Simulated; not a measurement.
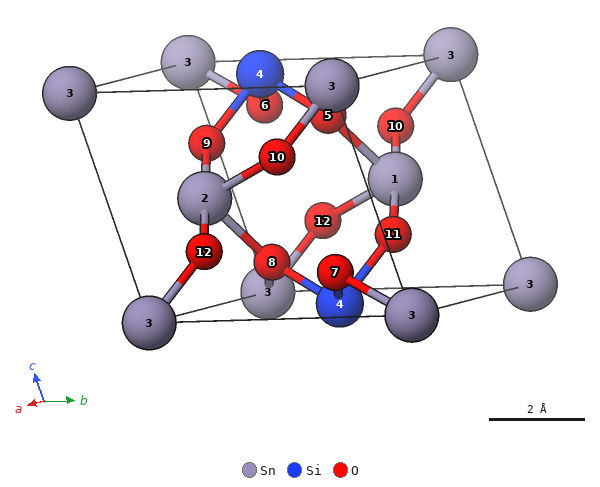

*The structure as given in the input (ball-and-stick view of the cell of the calculation, seen at an oblique angle; atoms are numbered from 1 in the order of the input). An atom can appear more than once, as a periodic image.*

Near neighbours in the periodic cell (some may lie outside the picture): Sn has 6 O at 1.97 to 2.09 Å; Si has 6 O at 1.80 to 1.91 Å; O has 1 Si at 1.80 to 1.91 Å and 2 Sn at 2.05 to 2.09 Å; O has 3 Sn at 1.97 to 2.01 Å.

## Single-point calculation of Sn$_{3}$SiO$_{8}$

- system: Sn$_{3}$SiO$_{8}$ (Immm, 12 atoms in the cell)
- method: DFT r2SCAN, scalar-relativistic, plane waves, PAW, no spin polarisation

The structure derives from a Materials Project entry. It belongs to a series of runs on one base structure; here: band edges sought over the zone. Figures and captions count atoms from 1; the log counts them from 0 in places.

**Log**
```
Engine: dft, x86_64-unknown-linux-gnu
Pseudopotentials: kind: paw
Pseudopotential: Sn, paw, valence charge 14, recommended cutoff 500 eV (meta_gga), Sn.paw
Pseudopotential: Si, paw, valence charge 4, recommended cutoff 500 eV (meta_gga), Si.paw
Pseudopotential: O, paw, valence charge 6, recommended cutoff 500 eV (meta_gga), O.paw
Functional definition: r2SCAN
  parameter k0 = 0.174
  parameter k1 = 0.065
  parameter a1 = 4.9479
  exchange = r2scan_x(k0 = k0, k1 = k1, a1 = a1)
  correlation = r2scan_c
Crystal: 12 atoms, lattice volume = 131.616 Å³
Basis set: ecut = 500 eV, 3335 PW (Γ), exchange–correlation on 180×180×180 points (64 copies of the dense FFT grid, shifted against one another)
Bands: 59, of which v1, the nominal top of the filled ones, is band 47 counted from 1 (46 counted from 0)
Symmetry: 8 space group operations
Space group: Immm (ITA 71), of the structure as read, at distance tolerance 5.1e-5 Å
k-points: 46 of 216
Non-local potential: Sn, projectors of the file, l = 0: 2, l = 1: 2, l = 2: 2, l = 3: 2
Non-local potential: Si, projectors of the file, l = 0: 2, l = 1: 2, l = 2: 2
Non-local potential: O, projectors of the file, l = 0: 2, l = 1: 2, l = 2: 1
PAW form: soft (Blöchl's): semilocal exchange-correlation on the pseudo side does not see the compensation charge
PAW frozen core: Sn, regenerated for the run's functional (the file was generated under x = pbe(κ = 0.804, μ = 0.2195149727645171), c = pbe(β = 0.06672455060314922))
PAW frozen core: Si, regenerated for the run's functional (the file was generated under x = pbe(κ = 0.804, μ = 0.2195149727645171), c = pbe(β = 0.06672455060314922))
PAW frozen core: O, regenerated for the run's functional (the file was generated under x = pbe(κ = 0.804, μ = 0.2195149727645171), c = pbe(β = 0.06672455060314922))
PAW one-centre angular grid: Sn, 590 points (default); XC on 249 of its mesh's 2787 points in the sphere
PAW one-centre angular grid: Si, 302 points (default); XC on 160 Gauss nodes
PAW one-centre angular grid: O, 302 points (default); XC on 160 Gauss nodes
Initial density: read from a saved state, or passed on in memory by an earlier SCF of this step, an earlier step, the calling program or the single point that the run made first
Initial wavefunctions: pseudopotential atomic-orbital guess
Functional: x = r2scan, c = r2scan; τ floored in thin density (d = 2e-4 eV/Å³)
iter 1 solved again at ethr=2.01e-7 eV; its pass at ethr=3.10e-3 eV (dr2=1.89e-4 eV) is discarded
SCF iter   1: F=—  HF=-23307.191854 eV  |F-HF|=—  |Δ(HF+E_count)|=         —  Δρ=1.40e-6  dr2=1.88e-9  dr2_τ=2.29e-10  ethr=2.01e-7  ⟨swp⟩=4.5  Hψ=19877  notcnv=0
eigensolver tolerance schedule: the retry pair's looser diagonalisation over-reported the residual by 100348.33 of it (diagonalisation noise at an unbounded share of the residual, at the tolerance the schedule requests for it); recorded, not acted on — ethr = c·dr2/N_el stays at c = 1.0e-1
preconditioner: auto → Resta (q_TF=auto, 2.579 Å⁻¹)  ε∞=3.3  [insulator: Δε(μ)=2.293 eV  Ē_g=20.582 eV  σ=0.020 eV  W_gap=1.00  n_scr=42 (ndim 8)  ℏωp=31.4 eV  f_vac=0.009  D(μ)=0.00/eV (n_scr^D=0)  ε∞_Penn≈3.3]
SCF iter   2: F=—  HF=-23307.191940 eV  |F-HF|=—  |Δ(HF+E_count)|=   8.66e-5  Δρ=1.80e-6  dr2=3.11e-9  dr2_τ=6.25e-10  ethr=2.00e-12  ⟨swp⟩=9.8  Hψ=13539  notcnv=0
SCF iter   3: F=-23307.191940 eV  HF=-23307.191940 eV  |F-HF|=7.93e-10  |Δ(HF+E_count)|=  6.18e-10  Δρ=1.02e-6  dr2=1.02e-9  dr2_τ=1.27e-10  ethr=2.00e-12  ⟨swp⟩=1.2  Hψ=6933  notcnv=0
SCF 1 converged in 3 iterations: F = -23307.191940 eV  dr2 = 1.02e-9
  greatest PAW one-centre occupation: 0.996 electrons in one spin orbital (limit 2), on the Sn atom at site 1 (counted from 0), in its partial waves of l = 2
NSCF: frozen V_eff on 46 k-points
NSCF: frozen V_eff on 39 k-points
NSCF: frozen V_eff on 6 k-points
NSCF: frozen V_eff on 4 k-points
NSCF: frozen V_eff on 4 k-points
NSCF: frozen V_eff on 4 k-points
NSCF: frozen V_eff on 4 k-points
NSCF: frozen V_eff on 3 k-points
SCF converged after 3 iterations
Free energy (F): -23307.191940 eV
Harris-Foulkes:  -23307.191940 eV  (|F-HF|=7.93e-10)
Internal energy: -23307.191940 eV  (E = F + TS)
E sigma→0 (E₀):  -23307.191940 eV
Fermi energy:    10.403078 eV
--- Per-component energies (eV) ---
  E_band       = -214.402614
  E_kinetic    = 2036.119655
  E_local      = -4965.075403  (includes V_loc(G=0)·N_el)
  E_nonlocal   = 312.373558
  E_hartree    = 2491.131980
  E_xc         = -1755.036170
  E_vxc        = -1200.004077  (∫ρ·V_xc dr)
  E_paw        = -14320.591354  (= ΣΔE_a)
  E_vpaw       = -1455.004969  (= ΣTr[D̂ρ^β])
  E_aug_tail   = 0.008149  (compensation charges beyond the density's cutoff)
  E_vtau       = 74.917823  (kinetic-family band-sum trace: ∫τ·v_τ [+ j·A + Jᵃ·Aᵃ] dr)
  E_ewald      = -7107.996355
  E_core_change = 1.873999  (= ΣΔE_core)
  E_smearing   = -0.000000  (= −TS)
  E_closure    = -0.000000  (closes the sum)
  Σ components = -23307.191940   (vs F -23307.191940, Δ=0.00e0)
--- Forces (eV/Å), atoms counted from 1 ---
  atom   1  Sn    -0.00000000    -0.00000000     0.00793870
  atom   2  Sn    -0.00000000     0.00000000    -0.00793870
  atom   3  Sn     0.00000000    -0.00000000     0.00000000
  atom   4  Si     0.00000000     0.00000000    -0.00000000
  atom   5  O     -0.00180437     0.00180437    -0.00023349
  atom   6  O     -0.00180437     0.00180437     0.00023349
  atom   7  O      0.00180437    -0.00180437    -0.00023349
  atom   8  O      0.00180437    -0.00180437     0.00023349
  atom   9  O     -0.00060525    -0.00060525     0.00000000
  atom  10  O      0.00499868     0.00499868    -0.00000000
  atom  11  O      0.00060525     0.00060525     0.00000000
  atom  12  O     -0.00499868    -0.00499868     0.00000000
  max |Σ_I F_I| component: 6.94e-18 eV/Å
--- Stress (GPa, compression-positive) ---
        0.019511      -0.033136      -0.000000
       -0.033136       0.019511      -0.000000
        0.000000      -0.000000      -0.031507
  P = ⅓ Tr σ = 0.0025 GPa (0.025 kbar)
--- Band table (eV; the first three rows and the last of 46) ---
  k-point 0: bands = ["-12.8048", "-12.7470", "-11.9679", "-11.9479", "-11.9139", "-11.8067", "-11.5645", "-11.5108", "-11.4941", "-11.4302", "-11.3462", "-11.3429", "-11.3320", "-11.2970", "-11.2867", "-11.0517", "-9.3665", "-9.2564", "-9.0969", "-9.0181", "-8.0350", "-7.5508", "-7.5190", "0.4091", "0.7107", "1.0133", "3.4768", "3.6133", "4.2410", "5.0269", "5.1559", "5.4488", "5.9190", "6.0738", "6.1450", "6.5281", "6.8124", "7.1819", "7.6989", "7.9358", "8.0071", "8.0151", "8.3267", "8.4383", "8.4696", "8.5162", "9.2568", "11.5494", "14.6514", "14.8562", "15.7377", "17.0797", "17.0944", "18.7887", "19.4546", "20.5191", "20.7750", "21.0795", "21.5630"]
  k-point 1: bands = ["-12.8906", "-12.6420", "-12.0754", "-11.9759", "-11.7777", "-11.7506", "-11.5626", "-11.5342", "-11.4852", "-11.4242", "-11.3467", "-11.3467", "-11.3344", "-11.3082", "-11.2755", "-10.9955", "-9.5082", "-9.3117", "-9.2409", "-8.9696", "-7.9325", "-7.6263", "-7.4227", "0.5836", "0.9042", "1.1848", "3.5004", "3.7157", "4.0503", "4.9508", "5.0143", "5.0798", "5.4944", "5.6613", "6.6468", "6.9218", "6.9832", "7.1780", "7.7468", "7.7761", "7.9599", "8.0603", "8.1059", "8.2579", "8.3587", "8.4930", "9.1066", "12.1612", "14.7806", "15.1150", "15.9321", "17.0284", "17.1265", "18.8348", "19.5426", "20.8037", "21.0114", "21.1706", "21.4041"]
  k-point 2: bands = ["-12.9590", "-12.5384", "-12.1651", "-11.9967", "-11.7136", "-11.5824", "-11.5652", "-11.5585", "-11.4755", "-11.4101", "-11.3568", "-11.3483", "-11.3400", "-11.3155", "-11.2655", "-10.8042", "-9.8881", "-9.5204", "-9.4899", "-8.6581", "-7.7873", "-7.7756", "-7.3276", "1.0683", "1.4499", "1.6534", "3.0208", "3.6249", "3.6754", "4.2631", "4.5781", "5.2429", "5.5765", "6.1258", "6.4597", "6.8866", "7.0160", "7.0550", "7.3071", "7.7869", "7.8817", "7.9055", "8.0124", "8.2124", "8.5130", "8.5138", "8.7691", "13.3290", "14.8815", "15.7491", "16.4360", "17.1082", "17.2648", "18.7951", "19.0833", "20.8168", "21.3708", "21.6480", "21.6652"]
  k-point 45: bands = ["-12.7293", "-12.7232", "-12.4413", "-11.9360", "-11.8838", "-11.6392", "-11.5665", "-11.4897", "-11.4897", "-11.4040", "-11.3574", "-11.3474", "-11.3399", "-11.2963", "-11.2946", "-9.5831", "-9.5159", "-9.4908", "-9.2899", "-9.1500", "-8.9711", "-7.9523", "-7.4603", "1.2208", "1.8395", "2.9874", "3.6100", "4.1127", "4.4902", "4.5010", "4.9183", "5.0302", "5.3592", "5.9277", "5.9564", "6.1326", "6.3208", "6.8185", "7.2175", "7.2594", "7.3317", "7.6033", "7.7864", "7.8182", "7.9147", "8.1078", "8.4518", "14.1556", "14.8528", "16.0080", "16.9569", "17.7750", "18.2646", "19.4460", "20.7010", "20.8440", "20.9533", "21.6651", "21.6986"]
```

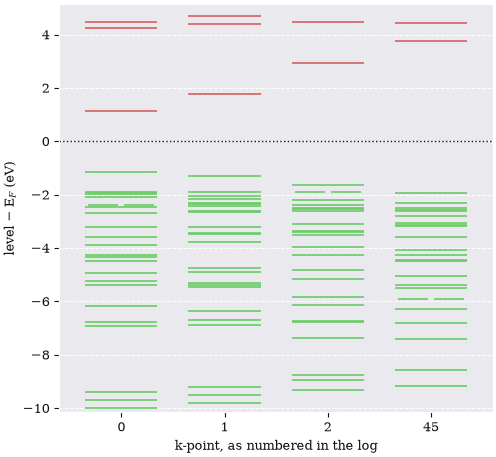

*Kohn–Sham levels near the Fermi level (dotted) at the few k-points that the log prints; levels within 0.02 eV of each other stand side by side.*

Among these points the highest filled and lowest empty levels are 2.29 eV apart, which is the gap on the mesh.

The run was set up as follows.

**Input**
```yaml
crystal:
  lattice:
    - [0.0063511013, 4.6302305077, -3.0695378704]
    - [-0.0063511013, -4.6302305077, -3.0695378704]
    - [-4.6302305077, -0.0063511013, 3.0695378704]
  atoms:
    - { symbol: Sn, position: [0.2497251629, 0.7497251629, 0.5] }
    - { symbol: Sn, position: [0.7502748371, 0.2502748371, 0.5] }
    - { symbol: Sn, position: [0.0, 0.0, 0.0] }
    - { symbol: Si, position: [0.5, 0.5, 0.0] }
    - { symbol: O, position: [0.5374611491, 0.72004623, 0.8174149191] }
    - { symbol: O, position: [0.0973686892, 0.27995377, 0.8174149191] }
    - { symbol: O, position: [0.9026313108, 0.72004623, 0.1825850809] }
    - { symbol: O, position: [0.4625388509, 0.27995377, 0.1825850809] }
    - { symbol: O, position: [0.5, 0.2080576268, 0.7080576268] }
    - { symbol: O, position: [0.0, 0.6992584718, 0.6992584718] }
    - { symbol: O, position: [0.5, 0.7919423732, 0.2919423732] }
    - { symbol: O, position: [0.0, 0.3007415282, 0.3007415282] }
basis:
  ecutwfc: 500
kpoints:
  mp_grid: { grid: [6, 6, 6] }
  band_path: { path: [VBM, CBM], npoints: 2 }
hamiltonian:
  xc: r2scan
scf:
  occupations: { method: gaussian, width: 0.02 }
output:
  forces: true
  stress: true
  eigenvalues: true
checkpoint:
  read: start.run
  write: ck
  compress: false
  write_wavefunctions: false
  write_every: 100000
```

Run as:
```bash
dft run input.yaml --threads 2 --pin off --max-ram 5120MiB --backend cpu --events-out ev --progress --plain --runs-dir out
```

**Results in brief**

- outcome: converged
- space group (tolerance 0.01 Å): Immm (71)
- electrons treated: 94
- free energy: −23307.1919 eV
- Fermi energy: 10.403 eV
- gap on the k-point mesh: 2.29 eV
- gap on the band path: 2.29 eV
- pressure: 0.00 GPa
- largest force (length of the vector): 0.008 eV/Å
- hardware: 2 threads of Intel Xeon (Sapphire Rapids), 32 GiB of memory available, shared host
- wall time: 26 s (CPU time 51 s)
- peak memory: 1.1 GiB
